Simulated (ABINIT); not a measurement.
## AlAs (F-43m): G0W0 with ABINIT, start to end

Aim: the G0W0 gap of AlAs (F-43m) on PBE with spin-orbit coupling, step by step.

Program: ABINIT 10.8.3. Level of theory: PBE and many-body steps on it, plane waves. Results are calculated unless marked as measured.

**What was measured.**

- Gap 3.018 eV: lowest direct gap at Gamma; earlier measurement quoted from literature, technique not stated; 300 K; bulk crystal (pure AlAs, literature value used as model input) (quoted in “Simultaneous Measurement of Mid-Infrared Refractive Indices in Thin-Film Heterostructures: Methodology and Results for GaAs/AlGaAs”, 2023, arxiv:2301.08293).

## Step 1: Starting point

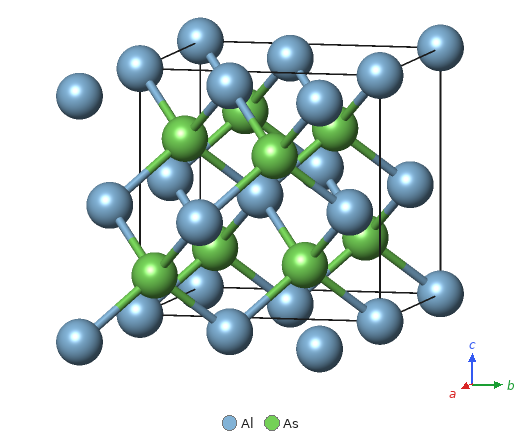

Start, viewed slightly off an axis; aluminium light blue, arsenic green. 2×1×1 cells are drawn. This picture shows the conventional cell, with its axes. Bonds to atoms that aren't drawn are left out. Some periodic images of atoms are drawn too.

Structure file:

```cif
data_structure
_symmetry_space_group_name_H-M 'F-43m'
_symmetry_Int_Tables_number 216
_cell_length_a 5.6608
_cell_length_b 5.6608
_cell_length_c 5.6608
_cell_angle_alpha 90.000
_cell_angle_beta 90.000
_cell_angle_gamma 90.000
_cell_volume 181.40
loop_
_atom_site_label
_atom_site_type_symbol
_atom_site_symmetry_multiplicity
_atom_site_Wyckoff_symbol
_atom_site_fract_x
_atom_site_fract_y
_atom_site_fract_z
_atom_site_occupancy
Al1 Al 4 a 0.00000 0.00000 0.00000 1
As1 As 4 d 0.25000 0.25000 0.75000 1
```

The cell and positions come from the Crystallography Open Database and are kept as given unless a step says otherwise.

## Step 2: Ground state

This step: ABINIT 10.8.3; DFT, PBE with spin-orbit coupling, plane waves, norm-conserving pseudopotentials.

The ground-state density comes first.

File run.abi:

```
acell 3*1.0 Angstrom
rprim 
  -0.000000000000 2.830400000000 2.830400000000
  2.830400000000 0.000000000000 2.830400000000
  2.830400000000 2.830400000000 0.000000000000
ntypat 2
znucl 13 33
natom 2
typat 1 2
xred 
  0.000000000000 0.000000000000 0.000000000000
  0.250000000000 0.250000000000 0.250000000000
pp_dirpath "pseudos"
pseudos "Al.upf, As.upf"
ecut 44
nspinor 2
ngkpt 6 6 6
nshiftk 1
shiftk 0 0 0
kptopt 1
chksymbreak 0
nband 36
occopt 1
tolvrs 1e-10
nstep 60
prtwf 0
optforces 0
optstress 0
indata_prefix "in"
outdata_prefix "out"
tmpdata_prefix "tmp"
```

On the command line:

```bash
$ OMP_NUM_THREADS=1 mpirun -n 8 abinit run.abi > log
```

Numbers of over 12 decimals in the logs are rounded to 6 here.

Output:

```text
.Version 10.8.3 of ABINIT. v10.8.2 released Aug 2026.

 Symmetries : space group F-4 3 m (#216); Bravais cF (face-center cubic)
================================================================================
 Values of the parameters that define the memory need of the present run
     intxc =       0    ionmov =       0      iscf =       7    lmnmax =      14
     lnmax =      14     mgfft =      48  mpssoang =       5    mqgrid =    3001
     natom =       2  nloc_mem =       1    nspden =       1   nspinor =       2
    nsppol =       1      nsym =      24    n1xccc =    2501    ntypat =       2
    occopt =       1   xclevel =       2
-    mband =          36        mffmem =           1         mkmem =           2
       mpw =        4314          nfft =      110592          nkpt =          16
================================================================================
  Rough estimation (10% accuracy) of disk space for files :
================================================================================

--------------------------------------------------------------------------------
------------- Echo of variables that govern the present computation ------------
--------------------------------------------------------------------------------
 -outvars: echo values of preprocessed input variables --------
            acell      1.8897261259E+00  1.8897261259E+00  1.8897261259E+00 Bohr

      chksymbreak           0
             ecut      4.40000000E+01 Hartree
-          fftalg         312

              ixc     -101130
              kpt      0.00000000E+00  0.00000000E+00  0.00000000E+00
                       1.66666667E-01  0.00000000E+00  0.00000000E+00
                       3.33333333E-01  0.00000000E+00  0.00000000E+00
                       5.00000000E-01  0.00000000E+00  0.00000000E+00
                       1.66666667E-01  1.66666667E-01  0.00000000E+00
                       3.33333333E-01  1.66666667E-01  0.00000000E+00
                       5.00000000E-01  1.66666667E-01  0.00000000E+00
                      -3.33333333E-01  1.66666667E-01  0.00000000E+00
                      -1.66666667E-01  1.66666667E-01  0.00000000E+00
   [... 5 further rows ...]
                      -3.33333333E-01  3.33333333E-01  1.66666667E-01
                      -3.33333333E-01  5.00000000E-01  1.66666667E-01
         kptrlatt        6    0    0      0    6    0      0    0    6
          kptrlen      4.53850618E+01
P           mkmem           2
            natom           2
            nband          36
            ngfft          48      48      48
             nkpt          16
          nspinor           2
            nstep          60
             nsym          24
           ntypat           2
              occ      1.000000  1.000000  1.000000  1.000000  1.000000  1.000000
                       1.000000  1.000000  1.000000  1.000000  1.000000  1.000000
                       1.000000  1.000000  1.000000  1.000000  1.000000  1.000000
                       1.000000  1.000000  1.000000  1.000000  1.000000  1.000000
                       1.000000  1.000000  0.000000  0.000000  0.000000  0.000000
                       0.000000  0.000000  0.000000  0.000000  0.000000  0.000000
        optforces           0
        optstress           0
            prtwf           0
            rprim     -0.0000000000E+00  2.8304000000E+00  2.8304000000E+00
[...]
spgroup         216

           tolvrs      1.00000000E-10

             xred      0.0000000000E+00  0.0000000000E+00  0.0000000000E+00
[...]
znucl       13.00000   33.00000

================================================================================

 chkinp: Checking input parameters for consistency.

================================================================================
== DATASET  1 ==================================================================
-   mpi_nproc: 8, omp_nthreads: 1 (-1 if OMP is not activated)

--- !DatasetInfo
iteration_state: {dtset: 1, }
dimensions: {natom: 2, nkpt: 16, mband: 36, nsppol: 1, nspinor: 2, nspden: 1, mpw: 4314, }
cutoff_energies: {ecut:  44.0, pawecutdg:  -1.0, }
electrons: {nelect:   2.60000000E+01, charge:   0.00000000E+00, occopt:   1.00000000E+00, tsmear:   1.00000000E-02, }

 Real(R)+Recip(G) space primitive vectors, cartesian coordinates (Bohr,Bohr^-1):
 R(1)=  0.0000000  5.3486808  5.3486808  G(1)= -0.0934810  0.0934810  0.0934810
 R(2)=  5.3486808  0.0000000  5.3486808  G(2)=  0.0934810 -0.0934810  0.0934810
 R(3)=  5.3486808  5.3486808  0.0000000  G(3)=  0.0934810  0.0934810 -0.0934810
 Unit cell volume ucvol=  3.0603426E+02 bohr^3
 Angles (23,13,12)=  6.00000000E+01  6.00000000E+01  6.00000000E+01 degrees

 getcut: wavevector=  0.0000  0.0000  0.0000  ngfft=  48  48  48
         ecut(hartree)=     44.000   => boxcut(ratio)=   2.12514

--- Pseudopotential description ------------------------------------------------
- Al Generated using ONCVPSP code by D. R. Hamann
- 13.00000   3.00000  180423                  znucl, zion, pspdat
12 -101130 2 -1 1876                          pspcod,pspxc,lmax,lloc,mmax
     nproj     2     3     2     0
     spin-orbit psp
        nprojso     4     3     0
  pspatm : epsatm=    4.08388406
         --- l  ekb(1:nproj) -->
[...]
1    7.297014    0.832643    0.000200
[...]
spin-orbit 1    0.234230   -0.014006    0.008835   -0.000023
  spin-orbit 2    0.000885   -0.000331    0.000127
 pspatm: atomic psp has been read  and splines computed

- As Generated using ONCVPSP code by D. R. Hamann
- 33.00000  23.00000  180506                  znucl, zion, pspdat
12 -101130 2 -1 1358                          pspcod,pspxc,lmax,lloc,mmax
     nproj     2     2     2     0
     spin-orbit psp
        nprojso     4     3     0
  pspatm : epsatm=   24.77999478
         --- l  ekb(1:nproj) -->
[...]
2  -10.102843   -4.354352
  spin-orbit 1    0.215873    0.096617   -0.000767   -0.000075
  spin-orbit 2    0.018130    0.013569   -0.000026
 pspatm: atomic psp has been read  and splines computed

   7.50460850E+02                                ecore*ucvol(ha*bohr**3)
--------------------------------------------------------------------------------

_setup2: Arith. and geom. avg. npw (full set) are    4268.069    4268.053

================================================================================

--- !BeginCycle
iteration_state: {dtset: 1, }
solver: {iscf: 7, nstep: 60, nline: 4, wfoptalg: 0, }
tolerances: {tolvrs: 1.00E-10, }

     iter   Etot(hartree)      deltaE(h)  residm     vres2
 ETOT  1  -305.79198267606    -3.058E+02 1.539E+00 1.193E+02
 ETOT  2  -307.49422225347    -1.702E+00 7.788E-02 5.224E+02
 ETOT  3  -307.54565705118    -5.143E-02 3.285E-02 1.322E+02
 ETOT  4  -307.56162190033    -1.596E-02 4.465E-03 2.615E-01
 ETOT  5  -307.56166131302    -3.941E-05 5.175E-03 1.930E-01
 ETOT  6  -307.56168046306    -1.915E-05 5.225E-03 2.060E-03
 ETOT  7  -307.56168063625    -1.732E-07 1.704E-03 1.567E-04
 ETOT  8  -307.56168064996    -1.371E-08 1.311E-03 9.734E-07
 ETOT  9  -307.56168065008    -1.153E-10 9.382E-04 1.576E-08
 ETOT 10  -307.56168065003     4.491E-11 6.969E-04 9.188E-10
 ETOT 11  -307.56168065006    -2.308E-11 7.522E-04 2.172E-11

 At SCF step   11       vres2   =  2.17E-11 < tolvrs=  1.00E-10 =>converged.

--- !ResultsGS
iteration_state: {dtset: 1, }
comment   : Summary of ground state results
lattice_vectors:
- [ -0.0000000,   5.3486808,   5.3486808, ]
- [  5.3486808,   0.0000000,   5.3486808, ]
- [  5.3486808,   5.3486808,   0.0000000, ]
lattice_lengths: [   7.56418,    7.56418,    7.56418, ]
lattice_angles: [ 60.000,  60.000,  60.000, ] # degrees, (23, 13, 12)
lattice_volume:   3.0603426E+02
convergence: {deltae: -2.308E-11, res2:  2.172E-11, residm:  7.522E-04, diffor:  0.000E+00, }
etotal    :  -3.07561681E+02
entropy   :   0.00000000E+00
fermie    :   1.66598242E-01
cartesian_stress_tensor: null
pressure_GPa: null
xred      :
- [  0.0000E+00,   0.0000E+00,   0.0000E+00, Al]
- [  2.5000E-01,   2.5000E-01,   2.5000E-01, As]
cartesian_forces: null
force_length_stats: {min: null, max: null, mean: null, }

 Integrated electronic density in atomic spheres:
 ------------------------------------------------
 Atom  Sphere_radius  Integrated_density
    1        2.00000          0.89324390
    2        2.00000         20.42826834
================================================================================

 ----iterations are completed or convergence reached----

 Mean square residual over all n,k,spin=   21.866E-07; max=  75.224E-05
 reduced coordinates (array xred) for    2 atoms
       0.000000000000      0.000000000000      0.000000000000
       0.250000000000      0.250000000000      0.250000000000
 rms dE/dt=  0.0000E+00; max dE/dt=  0.0000E+00; dE/dt below (all hartree)
    1       0.000000000000      0.000000000000      0.000000000000
    2       0.000000000000      0.000000000000      0.000000000000

 cartesian coordinates (angstrom) at end:
    1      0.000000     0.000000     0.000000
    2      1.415200     1.415200     1.415200
 length scales=  1.889726125908  1.889726125908  1.889726125908 bohr
              =  1.000000000000  1.000000000000  1.000000000000 angstroms
 prteigrs : about to open file out_EIG
 Fermi (or HOMO) energy (hartree) =   0.16660   Average Vxc (hartree)=  -0.34176
 Eigenvalues (hartree) for nkpt=  16  k points:
 kpt#   1, nband= 36, wtk=  0.00463, kpt=  0.0000  0.0000  0.0000 (reduced coord)
  -6.59962   -6.59962   -4.64296   -4.64296   -4.45838   -4.45838   -4.45838   -4.45838
  -1.11681   -1.11681   -1.11681   -1.11681   -1.09027   -1.09027   -1.09000   -1.09000
  -1.09000   -1.09000   -0.27329   -0.27329    0.15565    0.15565    0.16660    0.16660
   0.16660    0.16660    0.23823    0.23823    0.31995    0.31995    0.32115    0.32115
   0.32115    0.32115    0.48942    0.49230
 prteigrs : prtvol=0 or 1, do not print more k-points.

--- !EnergyTerms
iteration_state     : {dtset: 1, }
comment             : Components of total free energy in Hartree
kinetic             :  1.37093199056770E+02
hartree             :  1.42537348115802E+02
xc                  : -2.87447033707905E+01
Ewald energy        : -1.20465356001332E+02
psp_core            :  2.45221190464378E+00
local_psp           : -3.63415496687605E+02
non_local_psp       : -7.70188836675451E+01
total_energy        : -3.07561680650057E+02
total_energy_eV     : -8.36917968663175E+03
band_energy         : -5.13944603108356E+01

== END DATASET(S) ==============================================================
================================================================================

 -outvars: echo values of variables after computation  --------
           etotal     -3.0756168065E+02
            nband          36
             nkpt          16
          spgroup         216
 [... the other variables as echoed above ...]

 Calculation completed.
```

Wall time 72 s (8 MPI ranks of Intel Xeon Platinum 8259CL at 2.50GHz (Skylake/Cascade Lake), shared host); peak memory 0.81 GiB.

Numbers from this step:

```
total energy               : -8369.1797 eV
gap                        : 1.337 eV
k of the valence top       : 0, 0, 0
k of the conduction bottom : 0.5, 0.5, 0
least direct gap           : 1.949 eV
```

The gap is indirect, with the least direct gap 0.61 eV higher.

(Continued in part 2 of 3.)

[Paths, hosts, dates, memory and timing lines, banners, echoed tables and standing remarks are left out of the program output.]

[Logs are printed without paths, hosts, clocks, repeated set-up lines and the standing remarks that a program may print on its own settings, such as how far it seeks lower states.]

[Runs of the session that timed out or met a known fault of the program may be left out.]

[Hosts, paths, dates, database ids (printed as entryN), source tags and the programs' standing remarks are cut or masked in the printed files.]

[G0W0 gaps are taken among the corrected bands and points alone; a level outside them can change the order at an edge.]

[Where the unnamed code stands beside ABINIT at settings called matched, ABINIT's density can come from a denser mesh and the files from another edition; pairs whose starting gaps differed by over 0.03 eV were left out, so agreement reads better than it is.]
